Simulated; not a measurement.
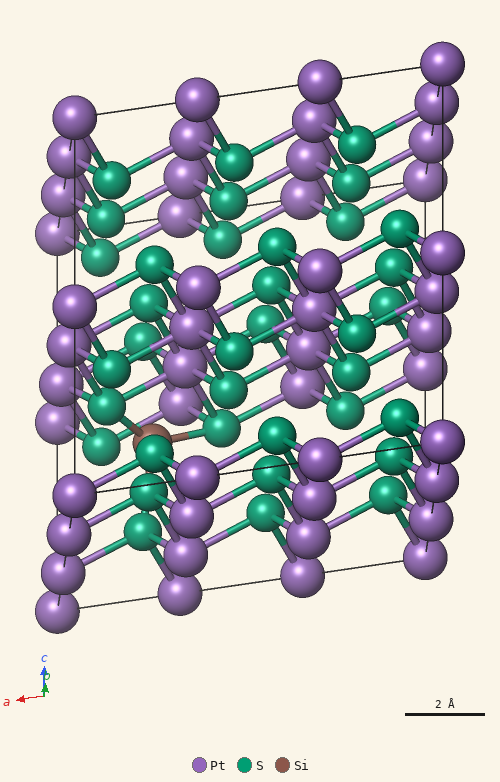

Fig. 1: The input geometry (ball-and-stick view of the cell of the calculation, seen at an oblique angle). An atom can appear more than once, as a periodic image.

Run report: Pt₁₈SiS₃₆, geometry relaxation (part 1 of 4)

System: Pt₁₈SiS₃₆ (defect cell, 55 atoms in the cell).
Method: DFT PBE, scalar-relativistic, plane waves, PAW, spin-polarised.

The structure derives from an entry of the Crystallography Open Database.

### Input file
```yaml
crystal:
  lattice:
    - [10.6296, 0.0, 0.0]
    - [-5.3148, 9.205504, 0.0]
    - [0.0, 0.0, 10.0776]
  atoms:
    - { symbol: Pt, position: [0.0, 0.0, 0.0] }
    - { symbol: Pt, position: [0.0, 0.0, 0.5] }
    - { symbol: Pt, position: [0.0, 0.333333, 0.0] }
    - { symbol: Pt, position: [0.004953422, 0.3323553198, 0.49950401] }
    - { symbol: Pt, position: [0.0, 0.666667, 0.0] }
    - { symbol: Pt, position: [0.0, 0.666667, 0.5] }
    - { symbol: Pt, position: [0.333333, 0.0, 0.0] }
    - { symbol: Pt, position: [0.333333, 0.0, 0.5] }
    - { symbol: Pt, position: [0.333333, 0.333333, 0.0] }
    - { symbol: Pt, position: [0.333333, 0.333333, 0.5] }
    - { symbol: Pt, position: [0.333333, 0.666667, 0.0] }
    - { symbol: Pt, position: [0.333333, 0.666667, 0.5] }
    - { symbol: Pt, position: [0.666667, 0.0, 0.0] }
    - { symbol: Pt, position: [0.6636688945, -0.0043334527, 0.50344311] }
    - { symbol: Pt, position: [0.666667, 0.333333, 0.0] }
    - { symbol: Pt, position: [0.6687473063, 0.3315476593, 0.500242467], spin: 0.5 }
    - { symbol: Pt, position: [0.666667, 0.666667, 0.0] }
    - { symbol: Pt, position: [0.666667, 0.666667, 0.5] }
    - { symbol: S, position: [0.111111, 0.222222, 0.1135] }
    - { symbol: S, position: [0.111111, 0.222222, 0.6135] }
    - { symbol: S, position: [0.111111, 0.555556, 0.1135] }
    - { symbol: S, position: [0.111111, 0.555556, 0.6135] }
    - { symbol: S, position: [0.111111, 0.888889, 0.1135] }
    - { symbol: S, position: [0.111111, 0.888889, 0.6135] }
    - { symbol: S, position: [0.444444, 0.222222, 0.1135] }
    - { symbol: S, position: [0.444444, 0.222222, 0.6135] }
    - { symbol: S, position: [0.444444, 0.555556, 0.1135] }
    - { symbol: S, position: [0.444444, 0.555556, 0.6135] }
    - { symbol: S, position: [0.444444, 0.888889, 0.1135] }
    - { symbol: S, position: [0.444444, 0.888889, 0.6135] }
    - { symbol: S, position: [0.7778964099, 0.2201215838, 0.1114191325], spin: 0.5 }
    - { symbol: S, position: [0.7775173239, 0.2235863374, 0.6138441215] }
    - { symbol: S, position: [0.777778, 0.555556, 0.1135] }
    - { symbol: S, position: [0.777778, 0.555556, 0.6135] }
    - { symbol: S, position: [0.777778, 0.888889, 0.1135] }
    - { symbol: S, position: [0.777778, 0.888889, 0.6135] }
    - { symbol: S, position: [0.222222, 0.111111, 0.3865] }
    - { symbol: S, position: [0.222222, 0.111111, 0.8865] }
    - { symbol: S, position: [0.222222, 0.444444, 0.3865] }
    - { symbol: S, position: [0.222222, 0.444444, 0.8865] }
    - { symbol: S, position: [0.222222, 0.777778, 0.3865] }
    - { symbol: S, position: [0.222222, 0.777778, 0.8865] }
    - { symbol: S, position: [0.5588807477, 0.1143012342, 0.3866012854], spin: 0.5 }
    - { symbol: S, position: [0.555556, 0.111111, 0.8865] }
    - { symbol: S, position: [0.555556, 0.444444, 0.3865] }
    - { symbol: S, position: [0.555556, 0.444444, 0.8865] }
    - { symbol: S, position: [0.555556, 0.777778, 0.3865] }
    - { symbol: S, position: [0.555556, 0.777778, 0.8865] }
    - { symbol: S, position: [0.885493311, 0.1107073281, 0.3853465519] }
    - { symbol: S, position: [0.888889, 0.111111, 0.8865] }
    - { symbol: S, position: [0.8866002656, 0.4469625008, 0.3894456268], spin: 0.5 }
    - { symbol: S, position: [0.888889, 0.444444, 0.8865] }
    - { symbol: S, position: [0.888889, 0.777778, 0.3865] }
    - { symbol: S, position: [0.888889, 0.777778, 0.8865] }
    - { symbol: Si, position: [0.7534701446, 0.2536934234, 0.3325350772], spin: 0.5 }
magnetization:
  spin_polarized: true
basis:
  ecutwfc: 420
  fft_grid_basis: typed
kpoints:
  mp_grid: { grid: [3, 3, 1] }
hamiltonian:
  xc: pbe
  pseudopotentials: { kind: paw }
scf:
  occupations: { method: gaussian, width: 0.05 }
output:
  forces: true
  stress: false
  eigenvalues: false
  bader: false
  write_density: false
  volumetric_format: npy
  populations: true
relax:
  adjacent_minimum: "off"
  max_steps: 30
  f_tol: 0.05
```

Command:
```bash
dft run input.yaml --threads 8 --pin off --max-ram 16384MiB --backend cpu --events-out ev --progress --plain --runs-dir out
```

### Output
```
settings of this run that can trade accuracy for cost: output.eigenvalues: false. Do not mix this run's numbers with those of runs without the same settings; the input reference describes each key
Engine: dft, aarch64-unknown-linux-gnu
Pseudopotentials: kind: paw
Pseudopotential: Pt, paw, valence charge 18, recommended cutoff 420 eV (normal), Pt.paw
Pseudopotential: S, paw, valence charge 6, recommended cutoff 420 eV (normal), S.paw
Pseudopotential: Si, paw, valence charge 4, recommended cutoff 420 eV (normal), Si.paw
Functional definition: PBE
  parameter kappa = 0.804
  parameter beta = 0.06672455060314922
  exchange = pbe_x(kappa = kappa, mu = beta*pi^2/3)
  correlation = pbe_c(beta = beta)
Crystal: 55 atoms, lattice volume = 986.101 Å³
Basis set: ecut = 420 eV, 19263 PW (Γ), exchange–correlation on 144×144×144 points (8 copies of the dense FFT grid, shifted against one another)
Bands: 329, of which v1, the nominal top of the filled ones, is band 272 counted from 1 (271 counted from 0)
Symmetry: 1 space group operations
Space group: P1 (ITA 1), of the structure as read, at distance tolerance 1.0e-4 Å
Magnetic group: BNS 1.1 (UNI 1), of the structure as read, at distance tolerance 1.0e-4 Å
k-points: 5 of 9 (time reversal used)
Non-local potential: Pt, projectors of the file, l = 0: 3, l = 1: 2, l = 2: 2, l = 3: 1
Non-local potential: S, projectors of the file, l = 0: 2, l = 1: 2, l = 2: 2
Non-local potential: Si, projectors of the file, l = 0: 2, l = 1: 2, l = 2: 2
PAW form: soft (Blöchl's): semilocal exchange-correlation on the pseudo side does not see the compensation charge
PAW one-centre angular grid: Pt, 590 points (default); XC on 64 Gauss nodes
PAW one-centre angular grid: S, 110 points (default); XC on 64 Gauss nodes
PAW one-centre angular grid: Si, 110 points (default); XC on 64 Gauss nodes
Initial density: superposition of atomic densities (chi_scale 0.1, normalization cell, long waves kept (reshape's long-wave potential 0.13 eV rms))
Starting moments: Σ|m| = 2.5 μB on 5 of 55 sites
Initial wavefunctions: pseudopotential atomic-orbital guess
Functional: x = pbe(κ = 0.804, μ = 0.2195149727645171), c = pbe(β = 0.06672455060314922)
SCF iter   1: F=—  HF=-258552.959946 eV  |F-HF|=—  |Δ(HF+E_count)|=         —  Δρ=5.25e-2 (↑5.12e-2 ↓5.25e-2)  dr2=1.26e2  dr2_m=1.18e-1  M=1.748 μB ∫|m|=1.778 μB  β_m=0.30  ethr=3.10e-3  ⟨swp⟩=6.5  Hψ=13562  notcnv=0  defer=64
Mixer restart at iter 1: flushing history
preconditioner: auto → Kerker (q_TF=auto, 2.471 Å⁻¹)  [metal: Δε(μ)=0.022 eV  Ē_g=9.145 eV  σ=0.050 eV  W_gap=0.25  n_scr=252 (ndim 8)  ℏωp=23.6 eV  f_vac=0.007  D(μ)=16.92/eV (n_scr^D=82)]
spin=Collinear: Kerker preconditioning applied to the charge; magnetization (m = ρ↑ − ρ↓) channel mixes plain (no charge-response kernel on spin).
SCF iter   2: F=—  HF=-258536.457422 eV  |F-HF|=—  |Δ(HF+E_count)|=    1.65e1  Δρ=2.81e-2 (↑2.72e-2 ↓2.81e-2)  dr2=2.82e1  dr2_m=8.06e-2  M=1.418 μB ∫|m|=1.447 μB  β_m=0.43  ethr=3.10e-3  ⟨swp⟩=3.0  Hψ=5497  notcnv=0  defer=482
SCF iter   3: F=—  HF=-258534.041732 eV  |F-HF|=—  |Δ(HF+E_count)|=    2.42e0  Δρ=9.17e-3 (↑8.87e-3 ↓9.17e-3)  dr2=2.11e0  dr2_m=2.73e-2  M=1.075 μB ∫|m|=1.111 μB  β_m=0.71  ethr=3.10e-3  ⟨swp⟩=2.1  Hψ=4993  notcnv=0  defer=482
SCF iter   4: F=—  HF=-258534.490274 eV  |F-HF|=—  |Δ(HF+E_count)|=   4.49e-1  Δρ=1.72e-3 (↑1.64e-3 ↓1.72e-3)  dr2=2.83e-1  dr2_m=3.57e-3  M=0.733 μB ∫|m|=0.766 μB  β_m=0.76  ethr=3.88e-4  ⟨swp⟩=2.5  Hψ=5899  notcnv=0  defer=485
SCF iter   5: F=—  HF=-258534.472985 eV  |F-HF|=—  |Δ(HF+E_count)|=         —  Δρ=8.25e-4 (↑7.84e-4 ↓8.25e-4)  dr2=5.21e-2  dr2_m=1.29e-3  M=0.581 μB ∫|m|=0.611 μB  β_m=0.76  ethr=5.21e-5  ⟨swp⟩=2.0  Hψ=3605  notcnv=0  defer=485
SCF iter   6: F=—  HF=-258534.482886 eV  |F-HF|=—  |Δ(HF+E_count)|=   9.90e-3  Δρ=4.23e-4 (↑3.82e-4 ↓4.23e-4)  dr2=1.39e-2  dr2_m=3.36e-4  M=0.492 μB ∫|m|=0.519 μB  β_m=0.88  ethr=9.57e-6  ⟨swp⟩=2.0  Hψ=3553  notcnv=0  defer=485
SCF iter   7: F=—  HF=-258534.488384 eV  |F-HF|=—  |Δ(HF+E_count)|=   5.50e-3  Δρ=2.98e-4 (↑2.98e-4 ↓2.80e-4)  dr2=5.55e-3  dr2_m=1.06e-4  M=0.419 μB ∫|m|=0.441 μB  β_m=0.84  ethr=2.56e-6  ⟨swp⟩=2.0  Hψ=5336  notcnv=0  defer=485
SCF iter   8: F=—  HF=-258534.488819 eV  |F-HF|=—  |Δ(HF+E_count)|=   4.35e-4  Δρ=1.34e-4 (↑1.34e-4 ↓1.22e-4)  dr2=1.05e-3  dr2_m=6.67e-5  M=0.346 μB ∫|m|=0.365 μB  β_m=0.92  ethr=1.02e-6  ⟨swp⟩=2.0  Hψ=5504  notcnv=0  defer=485
SCF iter   9: F=—  HF=-258534.489060 eV  |F-HF|=—  |Δ(HF+E_count)|=   2.41e-4  Δρ=9.55e-5 (↑8.25e-5 ↓9.55e-5)  dr2=4.46e-4  dr2_m=3.58e-5  M=0.287 μB ∫|m|=0.302 μB  β_m=0.88  ethr=1.93e-7  ⟨swp⟩=2.0  Hψ=5793  notcnv=0  defer=485
SCF iter  10: F=—  HF=-258534.489135 eV  |F-HF|=—  |Δ(HF+E_count)|=   7.57e-5  Δρ=6.62e-5 (↑6.62e-5 ↓5.37e-5)  dr2=9.64e-5  dr2_m=2.57e-5  M=0.249 μB ∫|m|=0.262 μB  β_m=0.94  ethr=8.19e-8  ⟨swp⟩=2.0  Hψ=5780  notcnv=0  defer=485
SCF iter  11: F=—  HF=-258534.489251 eV  |F-HF|=—  |Δ(HF+E_count)|=   1.15e-4  Δρ=4.36e-5 (↑4.36e-5 ↓4.33e-5)  dr2=2.86e-5  dr2_m=1.32e-5  M=0.189 μB ∫|m|=0.198 μB  β_m=0.97  ethr=1.77e-8  ⟨swp⟩=2.9  Hψ=6466  notcnv=0  defer=485
SCF iter  12: F=—  HF=-258534.489307 eV  |F-HF|=—  |Δ(HF+E_count)|=   5.59e-5  Δρ=3.32e-5 (↑3.31e-5 ↓3.32e-5)  dr2=1.75e-5  dr2_m=7.82e-6  M=0.149 μB ∫|m|=0.157 μB  β_m=0.99  ethr=5.26e-9  ⟨swp⟩=3.0  Hψ=7540  notcnv=0  defer=485
SCF iter  13: F=—  HF=-258534.489347 eV  |F-HF|=—  |Δ(HF+E_count)|=   4.05e-5  Δρ=2.42e-5 (↑2.42e-5 ↓2.24e-5)  dr2=9.95e-6  dr2_m=4.34e-6  M=0.113 μB ∫|m|=0.119 μB  β_m=0.99  ethr=3.22e-9  ⟨swp⟩=3.0  Hψ=7623  notcnv=0  defer=485
SCF iter  14: F=—  HF=-258534.489364 eV  |F-HF|=—  |Δ(HF+E_count)|=   1.65e-5  Δρ=2.02e-5 (↑1.88e-5 ↓2.02e-5)  dr2=5.84e-6  dr2_m=2.87e-6  M=0.093 μB ∫|m|=0.098 μB  β_m=1.00  ethr=1.83e-9  ⟨swp⟩=2.8  Hψ=7204  notcnv=0  defer=485
SCF iter  15: F=—  HF=-258534.489381 eV  |F-HF|=—  |Δ(HF+E_count)|=   1.68e-5  Δρ=1.41e-5 (↑1.41e-5 ↓1.20e-5)  dr2=2.60e-6  dr2_m=1.21e-6  M=0.065 μB ∫|m|=0.069 μB  β_m=1.00  ethr=1.07e-9  ⟨swp⟩=1.0  Hψ=11290  notcnv=0
SCF iter  16: F=-258534.489392 eV  HF=-258534.489393 eV  |F-HF|=9.25e-7  |Δ(HF+E_count)|=   1.24e-5  Δρ=7.34e-6 (↑7.00e-6 ↓7.34e-6)  dr2=1.81e-6  dr2_m=2.90e-7  M=0.032 μB ∫|m|=0.033 μB  ethr=4.78e-10  ⟨swp⟩=3.8  Hψ=9222  notcnv=0
WARN: the starting moments were not kept: the SCF closed with an absolute magnetisation of 3.3e-2 μB, where they sum to 2.5 μB in size (5 sites). That is at most 0.1 of that sum. Measured as dr2_m measures the in/out step, that magnetisation stands 2.5e-5 eV from none, at or under the dr2_threshold of 6.3e-5 eV: it is no larger than a step whose dr2_m would equal this threshold. The system may hold no moment; this SCF shows only that its start led to no more than that. To try another start: raise the starting moments (crystal.atoms[].spin, magnetization.per_species, magnetization.initial_magnetization, or on a non-collinear deck that types none of these the spinor_matrix: blocks that start its atoms; where the total moment is fixed, keep their sum and leave initial_magnetization as it is; typed ones take the place of any that the run laid by itself, positive ones on a crystal's lanthanoids without a Hubbard term where scf.initial_density.shell_occupations: [] is typed) or, if the notice of its spin-set hold's release reads "site moments contracting" or "site moments show no strong build", lengthen the hold (scf.mixing.spin_hold: { on: { confirm: 4 } }). Each may lead to a state that holds a moment. A second SCF, from the converged charge density, with the starting moments and any scf.initial_density.shell_occupations laid on it anew, would have followed, and was not run: the deck does not ask for one (magnetization.retry_lost_moments is false, the default). To let it run, set magnetization.retry_lost_moments: true and run the deck again, where that key's refused combinations let it; where memory then withholds it, that run's warning says so.
SCF 1 converged in 16 iterations: F = -258534.489392 eV  dr2 = 1.81e-6
  greatest PAW one-centre occupation: 1.000 electrons in one spin orbital (limit 2), on the Pt atom at site 15 (counted from 0), in its partial waves of l = 0
relax step   1: F+E_penalty+E_count = -258534.48939197 eV  Δ(F+E_penalty+E_count) = +0.000e0 eV  max|allowed force component| = 5.942e0 eV/Å  Δτ_max = 0.0000 Å  (16 SCF iters, dr2 threshold 6.25e-5 eV, accepted)
Initial density: handed on by an earlier stage of this run
Starting moments: Σ|m| = 2.5 μB on 5 of 55 sites; this step starts from the density that it was given
Initial wavefunctions: those handed on with the density
iter 1 solved again at ethr=1.76e-4 eV; its pass at ethr=3.10e-3 eV (dr2=9.58e-1 eV) is discarded
SCF iter   1: F=—  HF=-258538.769185 eV  |F-HF|=—  |Δ(HF+E_count)|=         —  Δρ=6.35e-3 (↑6.20e-3 ↓6.35e-3)  dr2=9.72e-1  dr2_m=4.48e-3  M=0.097 μB ∫|m|=0.144 μB  β_m=0.30  ethr=1.76e-4  ⟨swp⟩=1.0  Hψ=11733  notcnv=0  defer=464
preconditioner: auto → Kerker (q_TF=auto, 2.471 Å⁻¹)  [metal: Δε(μ)=0.014 eV  Ē_g=8.796 eV  σ=0.050 eV  W_gap=0.16  n_scr=252 (ndim 8)  ℏωp=23.6 eV  f_vac=0.010  D(μ)=34.93/eV (n_scr^D=254)]
spin=Collinear: Kerker preconditioning applied to the charge; magnetization (m = ρ↑ − ρ↓) channel mixes plain (no charge-response kernel on spin).
SCF iter   2: F=—  HF=-258538.770480 eV  |F-HF|=—  |Δ(HF+E_count)|=   1.30e-3  Δρ=4.54e-3 (↑4.40e-3 ↓4.54e-3)  dr2=4.30e-1  dr2_m=2.49e-3  M=0.091 μB ∫|m|=0.126 μB  β_m=0.60  ethr=1.76e-4  ⟨swp⟩=1.7  Hψ=3299  notcnv=0  defer=464
SCF iter   3: F=—  HF=-258538.825262 eV  |F-HF|=—  |Δ(HF+E_count)|=   5.48e-2  Δρ=9.85e-4 (↑9.74e-4 ↓9.85e-4)  dr2=3.85e-2  dr2_m=1.30e-4  M=0.074 μB ∫|m|=0.083 μB  β_m=0.68  ethr=7.90e-5  ⟨swp⟩=2.0  Hψ=5374  notcnv=0  defer=464
SCF iter   4: F=—  HF=-258538.832593 eV  |F-HF|=—  |Δ(HF+E_count)|=   7.33e-3  Δρ=3.37e-4 (↑3.37e-4 ↓3.15e-4)  dr2=9.94e-3  dr2_m=1.44e-5  M=0.062 μB ∫|m|=0.065 μB  β_m=0.80  ethr=7.08e-6  ⟨swp⟩=2.0  Hψ=5814  notcnv=0  defer=464
SCF iter   5: F=—  HF=-258538.832179 eV  |F-HF|=—  |Δ(HF+E_count)|=   4.13e-4  Δρ=1.77e-4 (↑1.77e-4 ↓1.68e-4)  dr2=2.93e-3  dr2_m=3.59e-6  M=0.050 μB ∫|m|=0.053 μB  β_m=0.80  ethr=1.83e-6  ⟨swp⟩=2.0  Hψ=5297  notcnv=0  defer=464
SCF iter   6: F=—  HF=-258538.832130 eV  |F-HF|=—  |Δ(HF+E_count)|=   4.97e-5  Δρ=9.34e-5 (↑8.62e-5 ↓9.34e-5)  dr2=4.93e-4  dr2_m=1.93e-6  M=0.042 μB ∫|m|=0.044 μB  β_m=0.77  ethr=5.39e-7  ⟨swp⟩=2.0  Hψ=5366  notcnv=0  defer=464
SCF iter   7: F=—  HF=-258538.832251 eV  |F-HF|=—  |Δ(HF+E_count)|=   1.21e-4  Δρ=3.80e-5 (↑3.45e-5 ↓3.80e-5)  dr2=8.63e-5  dr2_m=1.22e-6  M=0.036 μB ∫|m|=0.038 μB  β_m=0.88  ethr=9.06e-8  ⟨swp⟩=2.0  Hψ=5207  notcnv=0  defer=464
SCF iter   8: F=-258538.832300 eV  HF=-258538.832305 eV  |F-HF|=4.87e-6  |Δ(HF+E_count)|=   5.38e-5  Δρ=1.68e-5 (↑1.68e-5 ↓1.59e-5)  dr2=1.77e-5  dr2_m=5.17e-7  M=0.029 μB ∫|m|=0.031 μB  ethr=1.59e-8  ⟨swp⟩=1.5  Hψ=8633  notcnv=0
the starting moments were not kept: the SCF closed with an absolute magnetisation of 3.0e-2 μB, where they sum to 2.5 μB in size (5 sites). That is at most 0.1 of that sum. Measured as dr2_m measures the in/out step, that magnetisation stands 1.8e-5 eV from none, at or under the dr2_threshold of 1.0e-4 eV: it is no larger than a step whose dr2_m would equal this threshold.
SCF 2 converged in 8 iterations: F = -258538.832300 eV  dr2 = 1.77e-5
[... from here on the iterations of each SCF are left out, up to the last one ...]
relax step   2: F+E_penalty+E_count = -258538.83229988 eV  Δ(F+E_penalty+E_count) = -4.343e0 eV  max|allowed force component| = 2.066e0 eV/Å  Δτ_max = 0.1949 Å  (8 SCF iters, dr2 threshold 1.00e-4 eV, accepted)
preconditioner: auto → Kerker (q_TF=auto, 2.471 Å⁻¹)  [metal: Δε(μ)=0.002 eV  Ē_g=8.745 eV  σ=0.050 eV  W_gap=0.02  n_scr=252 (ndim 8)  ℏωp=23.6 eV  f_vac=0.017  D(μ)=35.18/eV (n_scr^D=278)]
spin=Collinear: Kerker preconditioning applied to the charge; magnetization (m = ρ↑ − ρ↓) channel mixes plain (no charge-response kernel on spin).
the starting moments were not kept: the SCF closed with an absolute magnetisation of 1.3e-3 μB, where they sum to 2.5 μB in size (5 sites). That is at most 0.1 of that sum. Measured as dr2_m measures the in/out step, that magnetisation stands 4.8e-8 eV from none, at or under the dr2_threshold of 1.0e-4 eV: it is no larger than a step whose dr2_m would equal this threshold.
SCF 3 converged in 9 iterations: F = -258539.465066 eV  dr2 = 3.31e-5
relax step   3: F+E_penalty+E_count = -258539.46506560 eV  Δ(F+E_penalty+E_count) = -6.328e-1 eV  max|allowed force component| = 1.147e0 eV/Å  Δτ_max = 0.1845 Å  (9 SCF iters, dr2 threshold 1.00e-4 eV, accepted)
preconditioner: auto → Kerker (q_TF=auto, 2.471 Å⁻¹)  [metal: Δε(μ)=0.037 eV  Ē_g=8.764 eV  σ=0.050 eV  W_gap=0.37  n_scr=252 (ndim 8)  ℏωp=23.6 eV  f_vac=0.013  D(μ)=19.53/eV (n_scr^D=108)]
spin=Collinear: Kerker preconditioning applied to the charge; magnetization (m = ρ↑ − ρ↓) channel mixes plain (no charge-response kernel on spin).
the starting moments were not kept: the SCF closed with an absolute magnetisation of 7.8e-3 μB, where they sum to 2.5 μB in size (5 sites). That is at most 0.1 of that sum. Measured as dr2_m measures the in/out step, that magnetisation stands 1.9e-6 eV from none, at or under the dr2_threshold of 1.0e-4 eV: it is no larger than a step whose dr2_m would equal this threshold.
SCF 4 converged in 8 iterations: F = -258539.920038 eV  dr2 = 4.56e-5
```

The run behind this (55 atoms in its input) took 13 min (wall time) on 8 threads of Arm Neoverse V1, with a peak memory of 10 GiB. The host was shared, and the program was a development build.
